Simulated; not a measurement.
**NaSe+ (triplet): one geometry, many settings at distance Se1–Na2 = 5.545 Å**

Aim: run NaSe+ (triplet) at one geometry under a spread of methods and options, and see what each costs and gives.

The runs use an electronic-structure code, Gaussian basis; the settings change from run to run.

32 further runs of the same task are left out: 23 for a known fault of the program, 7 that didn't finish, 2 set aside as unsound or not needed.

## 1. What is computed

The geometry derives from a PBE0/def2-TZVP stationary point (not a proven minimum). One bond is set to the value named and the two fragments are kept rigid. No spin-orbit coupling is included. The filled d shell of Se may be among the frozen orbitals whatever the setting's name suggests; the logs give the count.

2 atoms, charge 1, spin multiplicity 3.

Atoms are counted from 1 here; the program's logs count them from 0.

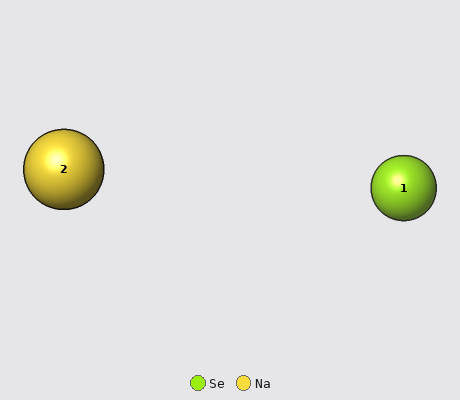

The geometry (selenium green, sodium yellow); atoms are numbered from 1 in the order of the file.

Geometry (Å):

```
Se    0.0000    0.0000    0.0000
Na    0.0000    0.0000    5.5450
```

## 2. CCSDT on ROHF/def2-mTZVP

Contents of in.yaml:

```yaml
crystal:
  periodic: [false, false, false]
  atoms:
    - {symbol: Se, position_ang: [0.000000, 0.000000, 0.000000]}
    - {symbol: Na, position_ang: [0.000000, 0.000000, 5.545000]}
basis:
  gaussian: {orbitals: def2-mTZVP}
total_charge: 1
magnetization: {spin_polarized: false, initial_magnetization: 2}
correlation: {method: ccsdt, electrons: outside_noble_gas}
scf: {omitted_lower_state_checks: [cluster_reference]}
```

Command:

```sh
$ dft run in.yaml --threads 1 --pin off --events-out ev --progress --plain --max-ram 2393MiB
```

Output:

```text
Functional definition: HF
  name "HF"
  cite "Fock, Z. Phys. 61, 126 (1930) doi:10.1007/BF01340294"
  parent pbe
  exchange = exact_x
  correlation = 0
these checks for a lower state are left out or cut short: cluster_reference
722 factors; integrals over basis functions are off by at most 1.2e-7 eV
mean field evaluation 1: about -69701.3625 eV, gradient 1.5e1 eV
mean field evaluation 2: about -69701.3667 eV, gradient 1.5e1 eV
mean field evaluation 4: about -69701.7961 eV, gradient 5.5e-1 eV
mean field evaluation 8: about -69701.7988 eV, gradient 2.8e-2 eV
mean field evaluation 16: about -69701.6933 eV, gradient 6.4e-2 eV
mean field evaluation 32: about -69701.7988 eV, gradient 4.6e-2 eV
mean field evaluation 64: about -69701.7980 eV, gradient 1.6e-1 eV
mean field -69701.79884122 eV, -2561.4938618388 hartree, gradient 9.0e-7 eV, S^2 2.000000; 9 other end points of the search recorded, 0 dependent functions left out
19 core orbitals not correlated: weight in the atoms' cores, before any rotation towards them, 1.000 or more for the frozen orbitals, at most 0.000 for the correlated occupied ones
reference -69701.79884122 eV, -2561.4938618388 hartree; 4, 2 occupied and 27, 29 virtual orbitals, 722 factors
second order -2.19780849 eV of doubles, -0.06861234 eV of singles
cycle   1  -2.59568287 eV  change   -3.3e-1 eV  update   3.9e-2
cycle   2  -2.72581862 eV  change   -1.3e-1 eV  update   1.4e-2
cycle   3  -2.73269968 eV  change   -6.9e-3 eV  update   3.7e-3
cycle   4  -2.73321119 eV  change   -5.1e-4 eV  update   1.8e-3
cycle   5  -2.73300535 eV  change    2.1e-4 eV  update   1.1e-3
cycle   6  -2.73293135 eV  change    7.4e-5 eV  update   6.2e-4
cycle   7  -2.73307420 eV  change   -1.4e-4 eV  update   3.5e-4
cycle   8  -2.73324810 eV  change   -1.7e-4 eV  update   1.9e-4
cycle   9  -2.73322575 eV  change    2.2e-5 eV  update   9.8e-5
cycle  10  -2.73315509 eV  change    7.1e-5 eV  update   5.1e-5
cycle  11  -2.73316131 eV  change   -6.2e-6 eV  update   5.2e-5
cycle  12  -2.73317138 eV  change   -1.0e-5 eV  update   5.8e-5
cycle  13  -2.73317996 eV  change   -8.6e-6 eV  update   6.4e-5
cycle  14  -2.73318116 eV  change   -1.2e-6 eV  update   6.8e-5
cycle  15  -2.73318009 eV  change    1.1e-6 eV  update   2.0e-5
cycle  16  -2.73317957 eV  change    5.2e-7 eV  update   6.3e-6
cycle  17  -2.73317951 eV  change    5.3e-8 eV  update   2.4e-6
cycle  18  -2.73317957 eV  change   -6.0e-8 eV  update   7.9e-7
cycle  19  -2.73317964 eV  change   -6.2e-8 eV  update   1.6e-7
Total energy: -69704.53202086 eV, -2561.5943043378 hartree
Checks for a lower state left out: cluster_reference
```

Run time: 3.9 s. Hardware: 1 thread of Arm Neoverse V1, shared host.

From the report: correlation -2.7332 eV; T1 0.014; largest double amplitude 0.05.

## 3. BCCD(T) on UHF/STO-3G

Contents of in.yaml:

```yaml
crystal:
  periodic: [false, false, false]
  atoms:
    - {symbol: Se, position_ang: [0.000000, 0.000000, 0.000000]}
    - {symbol: Na, position_ang: [0.000000, 0.000000, 5.545000]}
basis:
  gaussian: {orbitals: STO-3G}
total_charge: 1
magnetization: {spin_polarized: true, initial_magnetization: 2}
correlation: {method: bccd_t, electrons: valence}
```

Launched as before.

Output:

```text
Functional definition: HF
  name "HF"
  cite "Fock, Z. Phys. 61, 126 (1930) doi:10.1007/BF01340294"
  parent pbe
  exchange = exact_x
  correlation = 0
252 factors; integrals over basis functions are off by at most 4.7e-5 eV
mean field evaluation 1: about -68934.8304 eV, gradient 6.5e0 eV
mean field evaluation 2: about -68934.8304 eV, gradient 6.5e0 eV
mean field evaluation 4: about -68934.9746 eV, gradient 9.1e-2 eV
mean field evaluation 8: about -68934.9747 eV, gradient 6.8e-6 eV
mean field evaluation 16: about -68934.9159 eV, gradient 1.8e-7 eV
mean field evaluation 32: about -68934.9747 eV, gradient 1.6e-2 eV
mean field evaluation 64: about -68934.9159 eV, gradient 4.9e-3 eV
mean field -68934.97471366 eV, -2533.3135949230 hartree, gradient 6.7e-6 eV, S^2 2.000000; 7 other end points of the search recorded, 0 dependent functions left out
determinant -68934.97471366 eV, -2533.3135949230 hartree, with singles and doubles -68936.03933127 eV, -2533.3527188984 hartree
determinant -68934.91594078 eV, -2533.3114350593 hartree, with singles and doubles -68935.98056751 eV, -2533.3505593702 hartree
determinant -68934.97471366 eV, -2533.3135949230 hartree, with singles and doubles -68936.03933140 eV, -2533.3527189034 hartree
determinant -68934.91594078 eV, -2533.3114350593 hartree, with singles and doubles -68935.98056754 eV, -2533.3505593711 hartree
10 core orbitals not correlated: weight in the atoms' cores, before any rotation towards them, 1.000 or more for the frozen orbitals, at most 0.000 for the correlated occupied ones
reference -68934.97471366 eV, -2533.3135949230 hartree; 13, 11 occupied and 4, 6 virtual orbitals, 252 factors
second order -1.03421437 eV of doubles, -0.00000000 eV of singles
cycle   1  -1.05925419 eV  change    5.4e-3 eV  update   2.8e-3
cycle   2  -1.05645930 eV  change    2.8e-3 eV  update   2.4e-4
cycle   3  -1.05654334 eV  change   -8.4e-5 eV  update   7.0e-5
cycle   4  -1.05653566 eV  change    7.7e-6 eV  update   2.9e-6
perturbative correction -0.05344981 eV, -0.0019642444 hartree
Total energy: -68936.08469914 eV, -2533.3543861368 hartree
```

Wall time 1.1 s (1 thread of Arm Neoverse V1, shared host).

From the report: ⟨S²⟩ of the determinant 2.000 (pure triplet: 2.00); correlation -1.1100 eV; largest double amplitude 0.03.

## 4. CCSD(T) on UHF/def2-TZVP

Contents of in.yaml:

```yaml
crystal:
  periodic: [false, false, false]
  atoms:
    - {symbol: Se, position_ang: [0.000000, 0.000000, 0.000000]}
    - {symbol: Na, position_ang: [0.000000, 0.000000, 5.545000]}
basis:
  gaussian: {orbitals: def2-TZVP}
total_charge: 1
magnetization: {spin_polarized: true, initial_magnetization: 2}
hamiltonian: {pseudopotentials: {relativity: none}}
correlation: {method: ccsd_t, electrons: outside_noble_gas}
scf: {lower_state_search: light}
```

The command is unchanged.

Output:

```text
Functional definition: HF
  name "HF"
  cite "Fock, Z. Phys. 61, 126 (1930) doi:10.1007/BF01340294"
  parent pbe
  exchange = exact_x
  correlation = 0
609 factors; integrals over basis functions are off by at most 7.1e-4 eV
mean field evaluation 1: about -69701.3128 eV, gradient 1.2e1 eV
mean field evaluation 2: about -69701.3182 eV, gradient 1.2e1 eV
mean field evaluation 4: about -69701.9832 eV, gradient 9.5e-1 eV
mean field evaluation 8: about -69701.9954 eV, gradient 1.5e-4 eV
mean field evaluation 16: about -69701.9776 eV, gradient 9.3e-1 eV
mean field evaluation 32: about -69701.8938 eV, gradient 6.8e-1 eV
mean field evaluation 64: about -69701.9953 eV, gradient 4.3e-2 eV
mean field evaluation 96: about -69701.8890 eV, gradient 2.2e-3 eV
mean field evaluation 128: about -69697.4652 eV, gradient 1.1e-2 eV
mean field evaluation 160: about -69701.8779 eV, gradient 1.0e0 eV
mean field evaluation 192: about -69698.3865 eV, gradient 2.4e-2 eV
mean field evaluation 224: about -69701.9954 eV, gradient 5.0e-3 eV
mean field evaluation 256: about -69698.3865 eV, gradient 5.3e-3 eV
mean field -69701.99538063 eV, -2561.5010845289 hartree, gradient 6.1e-6 eV, S^2 2.010721; 9 other end points of the search recorded, 0 dependent functions left out
determinant -69701.99538063 eV, -2561.5010845289 hartree, with singles and doubles -69705.23812373 eV, -2561.6202531398 hartree
determinant -69701.88902392 eV, -2561.4971759919 hartree, with singles and doubles -69705.13774667 eV, -2561.6165643508 hartree
determinant -69701.99538063 eV, -2561.5010845289 hartree, with singles and doubles -69705.23271731 eV, -2561.6200544574 hartree
determinant -69701.88902392 eV, -2561.4971759919 hartree, with singles and doubles -69705.13233986 eV, -2561.6163656541 hartree
19 core orbitals not correlated: weight in the atoms' cores, before any rotation towards them, 1.000 or more for the frozen orbitals, at most 0.000 for the correlated occupied ones
reference -69701.99538063 eV, -2561.5010845289 hartree; 4, 2 occupied and 57, 59 virtual orbitals, 609 factors
second order -2.72192752 eV of doubles, -0.00000000 eV of singles
cycle   1  -3.23733713 eV  change   -4.6e-7 eV  update   3.4e-6
perturbative correction -0.10022321 eV, -0.0036831351 hartree
Total energy: -69705.33294098 eV, -2561.6237376094 hartree
```

Wall time 12 s (1 thread of Arm Neoverse V1, shared host).

From the report: ⟨S²⟩ of the determinant 2.011 (pure triplet: 2.00); correlation -3.3376 eV; T1 0.008; largest double amplitude 0.05.

## 5. CCSD(T) on ROHF/cc-pVDZ

Contents of in.yaml:

```yaml
crystal:
  periodic: [false, false, false]
  atoms:
    - {symbol: Se, position_ang: [0.000000, 0.000000, 0.000000]}
    - {symbol: Na, position_ang: [0.000000, 0.000000, 5.545000]}
basis:
  gaussian: {orbitals: cc-pVDZ}
total_charge: 1
magnetization: {spin_polarized: false, initial_magnetization: 2}
correlation: {method: ccsd_t, electrons: outside_noble_gas}
output: {forces: true}
```

Same command.

Output:

```text
Functional definition: HF
  name "HF"
  cite "Fock, Z. Phys. 61, 126 (1930) doi:10.1007/BF01340294"
  parent pbe
  exchange = exact_x
  correlation = 0
496 factors; integrals over basis functions are off by at most 3.3e-4 eV
mean field evaluation 1: about -69700.7370 eV, gradient 1.1e1 eV
mean field evaluation 2: about -69700.7395 eV, gradient 1.1e1 eV
mean field evaluation 4: about -69701.1060 eV, gradient 3.8e-1 eV
mean field evaluation 8: about -69701.1068 eV, gradient 2.2e-4 eV
mean field evaluation 16: about -69701.1047 eV, gradient 3.8e-1 eV
mean field evaluation 32: about -69701.0515 eV, gradient 3.0e-1 eV
mean field evaluation 64: about -69701.0443 eV, gradient 1.3e0 eV
mean field evaluation 96: about -69700.9931 eV, gradient 1.1e-1 eV
mean field evaluation 128: about -69700.9934 eV, gradient 7.1e-4 eV
mean field -69701.10678032 eV, -2561.4684290696 hartree, gradient 2.6e-6 eV, S^2 2.000000; 9 other end points of the search recorded, 0 dependent functions left out
mean field evaluation 160: about -69701.2043 eV, gradient 5.7e-1 eV
mean field evaluation 192: about -69701.2072 eV, gradient 2.3e-1 eV
determinant -69701.10678032 eV, -2561.4684290696 hartree, with singles and doubles -69703.56945651 eV, -2561.5589307503 hartree
determinant -69700.99342966 eV, -2561.4642635099 hartree, with singles and doubles -69703.45612178 eV, -2561.5547657760 hartree
determinant -69701.10678032 eV, -2561.4684290696 hartree, with singles and doubles -69703.57112401 eV, -2561.5589920299 hartree
determinant -69700.99342966 eV, -2561.4642635099 hartree, with singles and doubles -69703.45667177 eV, -2561.5547859877 hartree
mean field evaluation 224: about -69701.1068 eV, gradient 5.1e-6 eV
19 core orbitals not correlated: weight in the atoms' cores, before any rotation towards them, 1.000 or more for the frozen orbitals, at most 0.000 for the correlated occupied ones
reference -69701.10678032 eV, -2561.4684290696 hartree; 4, 2 occupied and 22, 24 virtual orbitals, 496 factors
second order -1.99271692 eV of doubles, -0.06426925 eV of singles
cycle   1  -2.46434359 eV  change    9.9e-8 eV  update   2.8e-6
cycle   2  -2.46434355 eV  change    4.6e-8 eV  update   1.6e-6
cycle   3  -2.46434349 eV  change    5.6e-8 eV  update   9.9e-7
cycle   4  -2.46434351 eV  change   -2.3e-8 eV  update   3.0e-7
cycle   5  -2.46434351 eV  change    5.1e-9 eV  update   1.6e-7
cycle   6  -2.46434351 eV  change   -1.7e-9 eV  update   6.1e-8
cycle   7  -2.46434351 eV  change   -1.3e-9 eV  update   2.6e-8
perturbative correction -0.02585536 eV, -0.0009501669 hartree
the calculation of the forces begins
Total energy: -69703.59697919 eV, -2561.5599421902 hartree
Atom 0 at     0.000000     0.000000     0.000000 Å, force    -0.000000    -0.000000     0.078153 eV/Å
Atom 1 at     0.000000     0.000000     5.545000 Å, force    -0.000000     0.000000    -0.078153 eV/Å
Dipole moment:     0.000000    -0.000000     4.076502 e Å
```

Wall time 4.7 s (1 thread of Arm Neoverse V1, shared host).

From the report: correlation -2.4902 eV; T1 0.013; largest double amplitude 0.05.

## 6. BCCD(T) on ROHF/def2-SVP

Contents of in.yaml:

```yaml
crystal:
  periodic: [false, false, false]
  atoms:
    - {symbol: Se, position_ang: [0.000000, 0.000000, 0.000000]}
    - {symbol: Na, position_ang: [0.000000, 0.000000, 5.545000]}
basis:
  gaussian: {orbitals: def2-SVP}
total_charge: 1
magnetization: {spin_polarized: false, initial_magnetization: 2}
correlation: {method: bccd_t, electrons: valence, diis_vectors: 12}
```

Same command.

Output:

```text
Functional definition: HF
  name "HF"
  cite "Fock, Z. Phys. 61, 126 (1930) doi:10.1007/BF01340294"
  parent pbe
  exchange = exact_x
  correlation = 0
442 factors; integrals over basis functions are off by at most 1.9e-4 eV
mean field evaluation 1: about -69691.8751 eV, gradient 1.4e1 eV
mean field evaluation 2: about -69691.8765 eV, gradient 1.4e1 eV
mean field evaluation 4: about -69692.2538 eV, gradient 5.0e-1 eV
mean field evaluation 8: about -69692.2560 eV, gradient 1.5e-4 eV
mean field evaluation 16: about -69692.2558 eV, gradient 1.4e-1 eV
mean field evaluation 32: about -69692.2536 eV, gradient 1.6e-1 eV
mean field evaluation 64: about -69692.2551 eV, gradient 1.6e-1 eV
mean field evaluation 96: about -69692.1445 eV, gradient 1.5e-4 eV
mean field evaluation 128: about -69692.2526 eV, gradient 7.3e-1 eV
mean field -69692.25599425 eV, -2561.1431686809 hartree, gradient 2.8e-6 eV, S^2 2.000000; 9 other end points of the search recorded, 0 dependent functions left out
mean field evaluation 160: about -69692.3612 eV, gradient 1.7e-4 eV
mean field evaluation 192: about -69692.2470 eV, gradient 3.1e-3 eV
determinant -69692.25599425 eV, -2561.1431686809 hartree, with singles and doubles -69697.69196763 eV, -2561.3429370181 hartree
determinant -69692.14453521 eV, -2561.1390726369 hartree, with singles and doubles -69697.58160741 eV, -2561.3388813548 hartree
determinant -69692.25599425 eV, -2561.1431686809 hartree, with singles and doubles -69697.70895227 eV, -2561.3435611919 hartree
determinant -69692.14453521 eV, -2561.1390726369 hartree, with singles and doubles -69697.59808202 eV, -2561.3394867855 hartree
10 core orbitals not correlated: weight in the atoms' cores, before any rotation towards them, 1.000 or more for the frozen orbitals, at most 0.000 for the correlated occupied ones
reference -69692.25599425 eV, -2561.1431686809 hartree; 13, 11 occupied and 24, 26 virtual orbitals, 442 factors
second order -5.20056828 eV of doubles, -0.07289089 eV of singles
cycle   1  -5.44898274 eV  change    4.0e-3 eV  update   1.9e-3
cycle   2  -5.44680139 eV  change    2.2e-3 eV  update   4.5e-4
cycle   3  -5.44694632 eV  change   -1.4e-4 eV  update   1.1e-4
cycle   4  -5.44680383 eV  change    1.4e-4 eV  update   3.7e-5
cycle   5  -5.44681812 eV  change   -1.4e-5 eV  update   1.5e-5
perturbative correction -0.10179942 eV, -0.0037410596 hartree
Total energy: -69697.80461179 eV, -2561.3470766144 hartree
```

Run time: 8.5 s. Hardware: 1 thread of Arm Neoverse V1, shared host.

From the report: correlation -5.5486 eV; largest double amplitude 0.05.

## 7. CCSDT on ROHF/def2-mTZVP

Contents of in.yaml:

```yaml
crystal:
  periodic: [false, false, false]
  atoms:
    - {symbol: Se, position_ang: [0.000000, 0.000000, 0.000000]}
    - {symbol: Na, position_ang: [0.000000, 0.000000, 5.545000]}
basis:
  gaussian: {orbitals: def2-mTZVP}
total_charge: 1
magnetization: {spin_polarized: false, initial_magnetization: 2}
hamiltonian: {pseudopotentials: {relativity: scalar}}
correlation: {method: ccsdt, electrons: outside_noble_gas}
accuracy: high
scf: {omitted_lower_state_checks: [cluster_reference]}
```

The command is unchanged.

Output:

```text
Functional definition: HF
  name "HF"
  cite "Fock, Z. Phys. 61, 126 (1930) doi:10.1007/BF01340294"
  parent pbe
  exchange = exact_x
  correlation = 0
these checks for a lower state are left out or cut short: cluster_reference
733 factors; integrals over basis functions are off by at most 4.2e-9 eV
mean field evaluation 1: about -70304.7759 eV, gradient 1.5e1 eV
mean field evaluation 2: about -70304.7869 eV, gradient 1.5e1 eV
mean field evaluation 4: about -70305.2281 eV, gradient 5.6e-1 eV
mean field evaluation 8: about -70305.2305 eV, gradient 2.9e-2 eV
mean field evaluation 16: about -70305.2305 eV, gradient 1.4e-8 eV
mean field evaluation 32: about -70305.1343 eV, gradient 2.9e-1 eV
mean field evaluation 64: about -70305.1939 eV, gradient 6.3e-1 eV
mean field -70305.23048638 eV, -2583.6695657778 hartree, gradient 1.4e-8 eV, S^2 2.000000; 9 other end points of the search recorded, 0 dependent functions left out
19 core orbitals not correlated: weight in the atoms' cores, before any rotation towards them, 1.000 or more for the frozen orbitals, at most 0.000 for the correlated occupied ones
reference -70305.23048638 eV, -2583.6695657778 hartree; 4, 2 occupied and 27, 29 virtual orbitals, 733 factors
second order -2.19958644 eV of doubles, -0.06798845 eV of singles
cycle   1  -2.59330976 eV  change   -3.3e-1 eV  update   3.8e-2
cycle   2  -2.72127797 eV  change   -1.3e-1 eV  update   1.4e-2
cycle   3  -2.72771093 eV  change   -6.4e-3 eV  update   3.7e-3
cycle   4  -2.72820064 eV  change   -4.9e-4 eV  update   1.9e-3
cycle   5  -2.72800707 eV  change    1.9e-4 eV  update   1.1e-3
cycle   6  -2.72793552 eV  change    7.2e-5 eV  update   6.2e-4
cycle   7  -2.72807612 eV  change   -1.4e-4 eV  update   3.5e-4
cycle   8  -2.72825208 eV  change   -1.8e-4 eV  update   1.9e-4
cycle   9  -2.72823328 eV  change    1.9e-5 eV  update   1.0e-4
cycle  10  -2.72816158 eV  change    7.2e-5 eV  update   5.2e-5
cycle  11  -2.72816635 eV  change   -4.8e-6 eV  update   5.4e-5
cycle  12  -2.72817677 eV  change   -1.0e-5 eV  update   5.9e-5
cycle  13  -2.72818546 eV  change   -8.7e-6 eV  update   6.6e-5
cycle  14  -2.72818534 eV  change    1.2e-7 eV  update   7.1e-5
cycle  15  -2.72818623 eV  change   -8.9e-7 eV  update   7.5e-5
cycle  16  -2.72818554 eV  change    6.9e-7 eV  update   7.2e-6
cycle  17  -2.72818545 eV  change    8.1e-8 eV  update   1.1e-6
cycle  18  -2.72818544 eV  change    1.8e-8 eV  update   1.2e-6
cycle  19  -2.72818552 eV  change   -8.7e-8 eV  update   1.2e-6
cycle  20  -2.72818556 eV  change   -3.7e-8 eV  update   1.0e-6
cycle  21  -2.72818556 eV  change  -6.9e-11 eV  update   4.6e-7
cycle  22  -2.72818556 eV  change    3.2e-9 eV  update   1.7e-7
cycle  23  -2.72818556 eV  change    1.5e-9 eV  update   3.5e-8
cycle  24  -2.72818556 eV  change   -4.2e-9 eV  update   6.6e-8
cycle  25  -2.72818556 eV  change   -1.9e-9 eV  update   9.3e-8
cycle  26  -2.72818556 eV  change   4.9e-10 eV  update   3.8e-8
cycle  27  -2.72818556 eV  change   7.5e-10 eV  update   7.7e-9
cycle  28  -2.72818556 eV  change   3.3e-10 eV  update   2.5e-9
cycle  29  -2.72818556 eV  change   2.0e-10 eV  update   1.5e-9
cycle  30  -2.72818556 eV  change  -5.5e-11 eV  update   1.7e-9
cycle  31  -2.72818556 eV  change  -4.5e-11 eV  update   1.8e-9
cycle  32  -2.72818556 eV  change  -2.1e-11 eV  update  5.4e-10
Total energy: -70307.95867194 eV, -2583.7698247479 hartree
Relativity: scalar
Checks for a lower state left out: cluster_reference
```

Run time: 6 s. Hardware: 1 thread of Arm Neoverse V1, shared host.

From the report: correlation -2.7282 eV; T1 0.014; largest double amplitude 0.05.

(Continued in part 2 of 2.)
